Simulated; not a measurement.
## Field-gradient calculation, with input and output: Si₂₄C₂₃ (part 1 of 3)

System: Si₂₄C₂₃ (defect cell, 47 atoms in the cell).
Method: DFT, PBE, plane waves, PAW, spin-polarised.

Some settings of this run were made unusual or wrong on purpose. Figures and captions count atoms from 1; the log counts them from 0 in places.

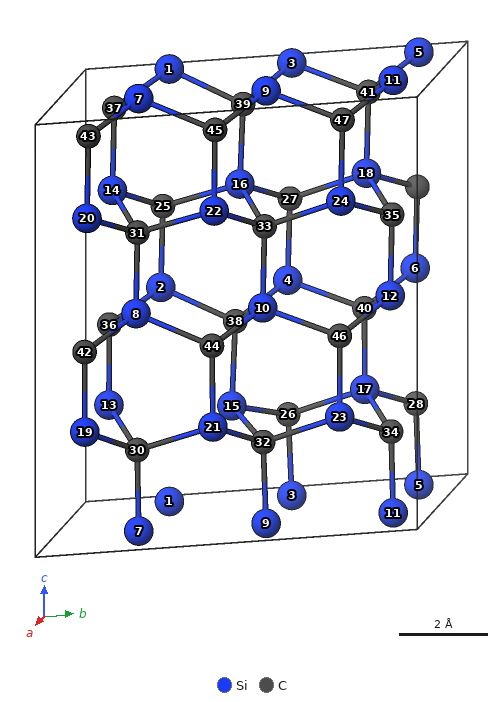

Figure 1. The structure as given in the input (ball-and-stick view of the cell of the calculation, seen slightly off an axis; atoms are numbered from 1 in the order of the input). An atom can appear more than once, as a periodic image. Near neighbours in the periodic cell (some may lie outside the picture): Si has 3 C at 1.87 to 1.98 Å; Si has 4 C at 1.86 to 1.92 Å; C has 4 Si at 1.86 to 1.98 Å.

**Input**
```yaml
crystal:
  lattice:
    - [6.152, 0.0, 0.0]
    - [-4.614, 7.991682426, 0.0]
    - [0.0, 0.0, 10.096]
  atoms:
    - { symbol: Si, position: [0.1827506562, 0.2430000541, 0.0083287216], spin: 0.5 }
    - { symbol: Si, position: [0.1638554391, 0.218024827, 0.5026447755] }
    - { symbol: Si, position: [0.1702148381, 0.5618264639, 9.59984e-05] }
    - { symbol: Si, position: [0.1641527141, 0.550223129, 0.4978844561] }
    - { symbol: Si, position: [0.1699875504, 0.8946007512, 0.0035270581] }
    - { symbol: Si, position: [0.1644861948, 0.8840616209, 0.5044202267] }
    - { symbol: Si, position: [0.6710438388, 0.2274832609, 0.0037348954] }
    - { symbol: Si, position: [0.6645700858, 0.2194089096, 0.5061787511] }
    - { symbol: Si, position: [0.6726153504, 0.5611732, 0.0001701965] }
    - { symbol: Si, position: [0.6621253861, 0.5509214017, 0.4978177126] }
    - { symbol: Si, position: [0.6720694999, 0.893873989, 0.0031589672] }
    - { symbol: Si, position: [0.6626513852, 0.884908456, 0.5046638694] }
    - { symbol: Si, position: [0.3363470941, 0.1050712632, 0.259986713], spin: 0.5 }
    - { symbol: Si, position: [0.3337716105, 0.1138934114, 0.7553668546] }
    - { symbol: Si, position: [0.3181954396, 0.4245481813, 0.2352544163], spin: 0.5 }
    - { symbol: Si, position: [0.3360890449, 0.4477892724, 0.7489234507] }
    - { symbol: Si, position: [0.3327004055, 0.7742388477, 0.2526606243] }
    - { symbol: Si, position: [0.334616821, 0.7790765248, 0.7523758801] }
    - { symbol: Si, position: [0.8227113826, 0.1064326167, 0.2599649415], spin: 0.5 }
    - { symbol: Si, position: [0.837806354, 0.1140680112, 0.7554529152] }
    - { symbol: Si, position: [0.832385477, 0.4431423946, 0.2512593672] }
    - { symbol: Si, position: [0.8352787896, 0.446628963, 0.7508096977] }
    - { symbol: Si, position: [0.8293737664, 0.7744627254, 0.2527365564] }
    - { symbol: Si, position: [0.8340316193, 0.778361039, 0.752268487] }
    - { symbol: C, position: [0.1683508056, 0.2240851462, 0.6906212506] }
    - { symbol: C, position: [0.1640056625, 0.5514343447, 0.1873598985] }
    - { symbol: C, position: [0.1678462356, 0.5567228051, 0.6865913994] }
    - { symbol: C, position: [0.1643785212, 0.885848016, 0.1910429404] }
    - { symbol: C, position: [0.1676399425, 0.8902937195, 0.6921474418] }
    - { symbol: C, position: [0.6667607733, 0.2228257455, 0.1908819076] }
    - { symbol: C, position: [0.667953293, 0.2235722528, 0.6937791711] }
    - { symbol: C, position: [0.6639974676, 0.5522065411, 0.1876134809] }
    - { symbol: C, position: [0.6675926491, 0.5564513921, 0.6864732609] }
    - { symbol: C, position: [0.6662483935, 0.8875850065, 0.190548675] }
    - { symbol: C, position: [0.6685377111, 0.8904994515, 0.6924223519] }
    - { symbol: C, position: [0.3325260541, 0.1057822203, 0.4453960675] }
    - { symbol: C, position: [0.3360351682, 0.1190611869, 0.9457656765] }
    - { symbol: C, position: [0.3263477054, 0.4346455855, 0.4311185569] }
    - { symbol: C, position: [0.3430102762, 0.4571530249, 0.9339383349] }
    - { symbol: C, position: [0.3310962616, 0.7735344632, 0.4399052017] }
    - { symbol: C, position: [0.33810987, 0.7848283424, 0.940231569] }
    - { symbol: C, position: [0.8268803327, 0.1063383002, 0.4454029827] }
    - { symbol: C, position: [0.8430732324, 0.118667353, 0.9458599089] }
    - { symbol: C, position: [0.830232176, 0.4402645889, 0.4388485548] }
    - { symbol: C, position: [0.8374157701, 0.4492871109, 0.9383469787] }
    - { symbol: C, position: [0.8306686806, 0.7749762814, 0.4402802336] }
    - { symbol: C, position: [0.8385592671, 0.7831648528, 0.9401009488] }
magnetization:
  spin_polarized: true
  initial_magnetization: 15
kpoints:
  mp_grid: { grid: [4, 3, 2] }
scf:
  occupations: { method: fermi_dirac, width: 0.01 }
  max_iter: 60
hamiltonian:
  xc: pbe
  pseudopotentials: { kind: paw }
output:
  forces: true
  stress: true
  populations: true
  efg: { contact_densities: true }
```

Command:
```bash
dft run input.yaml --threads 4 --pin off --max-ram 10240MiB --backend cpu --events-out ev --progress --plain --runs-dir out
```

**What the program printed**
```
Engine: dft, x86_64-unknown-linux-gnu
Pseudopotentials: kind: paw
Pseudopotential: Si, paw, valence charge 4, recommended cutoff 420 eV (normal), Si.paw
Pseudopotential: C, paw, valence charge 4, recommended cutoff 420 eV (normal), C.paw
Functional definition: PBE
  parameter kappa = 0.804
  parameter beta = 0.06672455060314922
  exchange = pbe_x(kappa = kappa, mu = beta*pi^2/3)
  correlation = pbe_c(beta = beta)
Crystal: 47 atoms, lattice volume = 496.368 Å³
Basis set: ecut = 420 eV, 9697 PW (Γ), exchange–correlation on 90×128×144 points (8 copies of the dense FFT grid, shifted against one another)
Bands: 149, of which v1, the nominal top of the filled ones, is band 94 counted from 1 (93 counted from 0)
Symmetry: 1 space group operations
Space group: P1 (ITA 1), of the structure as read, at distance tolerance 7.9e-5 Å
Magnetic group: BNS 1.1 (UNI 1), of the structure as read, at distance tolerance 7.9e-5 Å
k-points: 14 of 24 (time reversal used)
Non-local potential: Si, projectors of the file, l = 0: 2, l = 1: 2, l = 2: 2
Non-local potential: C, projectors of the file, l = 0: 2, l = 1: 2, l = 2: 1
PAW form: soft (Blöchl's): semilocal exchange-correlation on the pseudo side does not see the compensation charge
PAW one-centre angular grid: Si, 110 points (default); XC on 64 Gauss nodes
PAW one-centre angular grid: C, 110 points (default); XC on 64 Gauss nodes
Initial density: superposition of atomic densities (chi_scale 0.1, normalization cell)
Starting moments: Σ|m| = 15 μB on 47 of 47 sites
Initial wavefunctions: pseudopotential atomic-orbital guess
Functional: x = pbe(κ = 0.804, μ = 0.2195149727645171), c = pbe(β = 0.06672455060314922)
SCF iter   1: F=—  HF=-21076.116164 eV  |F-HF|=—  |Δ(HF+E_count)|=         —  Δρ=8.45e-2 (↑6.80e-2 ↓8.45e-2)  dr2=1.38e2  dr2_m=1.42e0  M=0.500 μB ∫|m|=0.890 μB  β_m=0.30  ethr=3.10e-3  ⟨swp⟩=6.0  Hψ=19050  notcnv=0  defer=337
preconditioner: auto → Resta (q_TF=auto, 2.321 Å⁻¹)  ε∞=4.1  [insulator: Δε(μ)=0.093 eV  Ē_g=12.965 eV  σ=0.010 eV  W_gap=0.98  n_scr=96 (ndim 8)  ℏωp=22.9 eV  f_vac=0.000  D(μ)=0.22/eV (n_scr^D=0)  ε∞_Penn≈4.1]
spin=Collinear: Resta preconditioning applied to the charge; magnetization (m = ρ↑ − ρ↓) channel mixes plain (no charge-response kernel on spin).
SCF iter   2: F=—  HF=-21047.189119 eV  |F-HF|=—  |Δ(HF+E_count)|=    2.89e1  Δρ=4.76e-2 (↑3.68e-2 ↓4.76e-2)  dr2=4.05e1  dr2_m=6.95e-1  M=0.402 μB ∫|m|=0.630 μB  β_m=0.30  ethr=3.10e-3  ⟨swp⟩=3.0  Hψ=8016  notcnv=0  defer=1230
SCF iter   3: F=—  HF=-21036.297645 eV  |F-HF|=—  |Δ(HF+E_count)|=    1.09e1  Δρ=1.68e-2 (↑1.66e-2 ↓1.68e-2)  dr2=2.39e0  dr2_m=3.44e-1  M=0.382 μB ∫|m|=0.516 μB  β_m=0.30  ethr=3.10e-3  ⟨swp⟩=3.0  Hψ=7868  notcnv=0  defer=1232
SCF iter   4: F=—  HF=-21036.151715 eV  |F-HF|=—  |Δ(HF+E_count)|=   1.46e-1  Δρ=6.77e-3 (↑6.77e-3 ↓6.70e-3)  dr2=1.20e-1  dr2_m=1.70e-1  M=0.319 μB ∫|m|=0.424 μB  β_m=0.30  ethr=1.27e-3  ⟨swp⟩=2.0  Hψ=5120  notcnv=0  defer=1232
SCF iter   5: F=—  HF=-21036.270451 eV  |F-HF|=—  |Δ(HF+E_count)|=   1.19e-1  Δρ=4.56e-3 (↑4.52e-3 ↓4.56e-3)  dr2=1.87e-2  dr2_m=8.75e-2  M=0.226 μB ∫|m|=0.322 μB  β_m=0.30  ethr=6.36e-5  ⟨swp⟩=3.0  Hψ=5877  notcnv=0  defer=1232
SCF iter   6: F=—  HF=-21036.325680 eV  |F-HF|=—  |Δ(HF+E_count)|=   5.52e-2  Δρ=3.24e-3 (↑3.12e-3 ↓3.24e-3)  dr2=2.89e-3  dr2_m=4.54e-2  M=0.166 μB ∫|m|=0.252 μB  β_m=0.30  ethr=9.93e-6  ⟨swp⟩=3.4  Hψ=5739  notcnv=0  defer=1232
SCF iter   7: F=—  HF=-21036.351989 eV  |F-HF|=—  |Δ(HF+E_count)|=   2.63e-2  Δρ=2.34e-3 (↑2.30e-3 ↓2.34e-3)  dr2=7.86e-4  dr2_m=2.41e-2  M=0.112 μB ∫|m|=0.190 μB  β_m=0.30  ethr=1.54e-6  ⟨swp⟩=2.8  Hψ=5654  notcnv=0  defer=1232
Mixer restart at iter 7: flushing history
spin-set hold released at iteration 7 (site moments contracting): the magnetisation degrees of freedom join the quasi-Newton model from the next iteration; the mixer history was flushed
SCF iter   8: F=—  HF=-21036.366226 eV  |F-HF|=—  |Δ(HF+E_count)|=   1.42e-2  Δρ=1.76e-3 (↑1.74e-3 ↓1.76e-3)  dr2=5.86e-4  dr2_m=1.38e-2  M=0.045 μB ∫|m|=0.128 μB  β_m=0.65  ethr=4.18e-7  ⟨swp⟩=2.4  Hψ=5147  notcnv=0  defer=1232
SCF iter   9: F=—  HF=-21036.385358 eV  |F-HF|=—  |Δ(HF+E_count)|=   1.91e-2  Δρ=1.84e-4 (↑1.81e-4 ↓1.84e-4)  dr2=1.57e-4  dr2_m=1.35e-4  M=-0.000 μB ∫|m|=0.023 μB  β_m=0.63  ethr=3.12e-7  ⟨swp⟩=3.1  Hψ=8091  notcnv=0  defer=1232
SCF iter  10: F=—  HF=-21036.385479 eV  |F-HF|=—  |Δ(HF+E_count)|=   1.21e-4  Δρ=5.70e-5 (↑5.38e-5 ↓5.70e-5)  dr2=8.04e-6  dr2_m=1.23e-5  M=0.000 μB ∫|m|=0.020 μB  β_m=0.77  ethr=8.33e-8  ⟨swp⟩=2.0  Hψ=4863  notcnv=0  defer=1232
SCF iter  11: F=—  HF=-21036.385728 eV  |F-HF|=—  |Δ(HF+E_count)|=   2.49e-4  Δρ=2.89e-5 (↑2.76e-5 ↓2.89e-5)  dr2=2.05e-6  dr2_m=3.23e-6  M=0.000 μB ∫|m|=0.013 μB  β_m=0.89  ethr=4.28e-9  ⟨swp⟩=3.0  Hψ=6839  notcnv=0  defer=1232
SCF iter  12: F=—  HF=-21036.385743 eV  |F-HF|=—  |Δ(HF+E_count)|=   1.47e-5  Δρ=1.32e-5 (↑1.32e-5 ↓1.20e-5)  dr2=2.36e-7  dr2_m=6.90e-7  M=0.000 μB ∫|m|=0.007 μB  β_m=0.94  ethr=1.09e-9  ⟨swp⟩=3.0  Hψ=7464  notcnv=0  defer=1232
SCF iter  13: F=—  HF=-21036.385746 eV  |F-HF|=—  |Δ(HF+E_count)|=   3.35e-6  Δρ=6.99e-6 (↑6.46e-6 ↓6.99e-6)  dr2=9.93e-8  dr2_m=1.96e-7  M=0.000 μB ∫|m|=0.004 μB  β_m=0.97  ethr=5.32e-11  ⟨swp⟩=16.4  Hψ=30509  notcnv=0
SCF iter  14: F=—  HF=-21036.385747 eV  |F-HF|=—  |Δ(HF+E_count)|=   1.28e-6  Δρ=3.36e-6 (↑3.36e-6 ↓3.00e-6)  dr2=7.64e-8  dr2_m=3.81e-8  M=0.000 μB ∫|m|=0.002 μB  β_m=0.99  ethr=5.28e-11  ⟨swp⟩=6.8  Hψ=17072  notcnv=0
SCF iter  15: F=—  HF=-21036.385748 eV  |F-HF|=—  |Δ(HF+E_count)|=   2.63e-7  Δρ=1.26e-6 (↑1.26e-6 ↓1.26e-6)  dr2=1.06e-8  dr2_m=5.83e-9  M=-0.000 μB ∫|m|=0.000 μB  β_m=0.99  ethr=4.06e-11  ⟨swp⟩=5.0  Hψ=14809  notcnv=0
SCF iter  16: F=—  HF=-21036.385748 eV  |F-HF|=—  |Δ(HF+E_count)|=   2.65e-8  Δρ=4.55e-7 (↑4.55e-7 ↓3.74e-7)  dr2=9.74e-10  dr2_m=6.22e-10  M=-0.000 μB ∫|m|=0.000 μB  β_m=1.00  ethr=5.62e-12  ⟨swp⟩=4.1  Hψ=10698  notcnv=0
SCF iter  17: F=-21036.385748 eV  HF=-21036.385748 eV  |F-HF|=1.42e-10  |Δ(HF+E_count)|=   2.84e-9  Δρ=1.50e-7 (↑1.40e-7 ↓1.50e-7)  dr2=3.17e-10  dr2_m=4.45e-11  M=-0.000 μB ∫|m|=0.000 μB  ethr=1.00e-12  ⟨swp⟩=3.2  Hψ=9298  notcnv=0
SCF 1 converged in 17 iterations: F = -21036.385748 eV  dr2 = 3.17e-10
  greatest PAW one-centre occupation: 0.651 electrons in one spin orbital (limit 2), on the C atom at site 29 (counted from 0), in its partial waves of l = 0
```

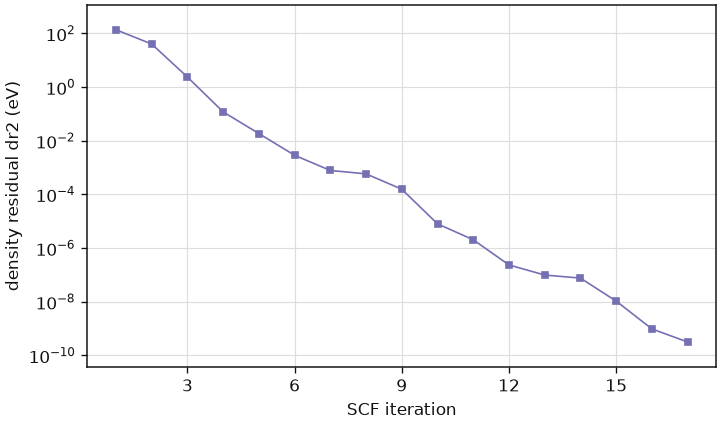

Figure 2. Convergence of the self-consistent field: density residual dr2 against the SCF iteration. The residual falls at every step.

```
WARN: the starting moments were not kept: the SCF closed with an absolute magnetisation of 3.3e-5 μB, where they sum to 15 μB in size (47 sites). That is at most 0.1 of that sum. Measured as dr2_m measures the in/out step, that magnetisation stands 5.2e-11 eV from none, at or under the dr2_threshold of 1.0e-7 eV: it is no larger than a step whose dr2_m would equal this threshold. The system may hold no moment; this SCF shows only that its start led to no more than that. To try another start: raise the starting moments (crystal.atoms[].spin, magnetization.per_species, magnetization.initial_magnetization, or on a non-collinear deck that types none of these the spinor_matrix: blocks that start its atoms; where the total moment is fixed, keep their sum and leave initial_magnetization as it is; typed ones take the place of any that the run laid by itself, positive ones on a crystal's lanthanoids without a Hubbard term where scf.initial_density.shell_occupations: [] is typed) or, if the notice of its spin-set hold's release reads "site moments contracting" or "site moments show no strong build", lengthen the hold (scf.mixing.spin_hold: { on: { confirm: 4 } }). Each may lead to a state that holds a moment. A second SCF, from the converged charge density, with the starting moments and any scf.initial_density.shell_occupations laid on it anew, would have followed, and was not run: the deck does not ask for one (magnetization.retry_lost_moments is false, the default). To let it run, set magnetization.retry_lost_moments: true and run the deck again, where that key's refused combinations let it; where memory then withholds it, that run's warning says so.
SCF converged after 17 iterations
Magnetization: -0.0000 μB (94.0000 up, 94.0000 down)
Absolute magnetization: 0.0000 μB (∫|ρ↑−ρ↓|, with the PAW one-centre terms)
Spin contamination: 0.0000 ħ² per cell (⟨S²⟩ above its minimum at these occupations)
```

Timing: the run behind this (47 atoms in its input) took 88 s on 4 threads of Intel Xeon Platinum 8488C (Sapphire Rapids), with a peak memory of 2.6 GiB. The host was shared with other jobs. The program was a development build.
